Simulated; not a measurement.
# Magnetic order in a calculation of MnH₂O₂

MnH₂O₂ (space group P1, No. 1). Collinear spins, LDA+U. Red arrows stand for moments up, blue ones for moments down; the arrows' direction in space is only a way to draw them. Other atoms are drawn small. Thin lines mark a cell that repeats in the calculation.

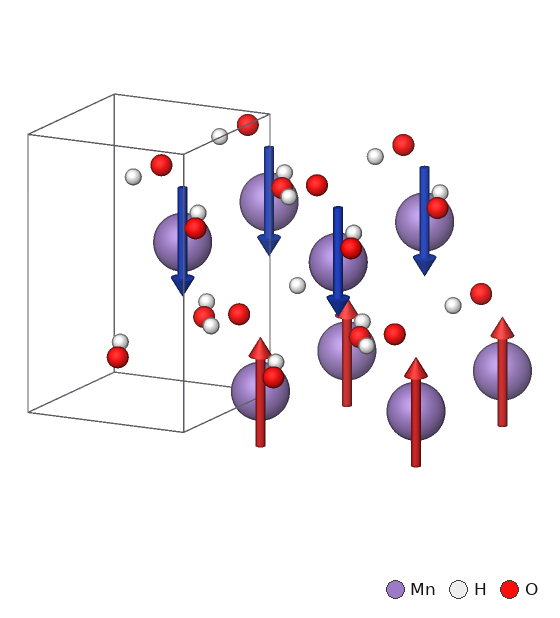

The Mn atoms carry 4.26 μB each, as the program attributes them to the atoms. Counted once each, as many moments point up as down, so the order is antiferromagnetic; the picture shows some atoms more than once. Seen from any one Mn atom, of the 6 Mn at 3.37 Å, 2 are parallel and 4 antiparallel; both Mn at 5.01 Å are parallel; both Mn at 5.65 Å are antiparallel. Whether this order is the lowest in energy takes runs of other orders to tell.

The run (SCF, LDA+U, spin-polarised, MnH2O2, 10 atoms, k-mesh 8×4×6, cutoff 420 eV) took 15 s on 4 threads of Arm Neoverse V1, shared host.
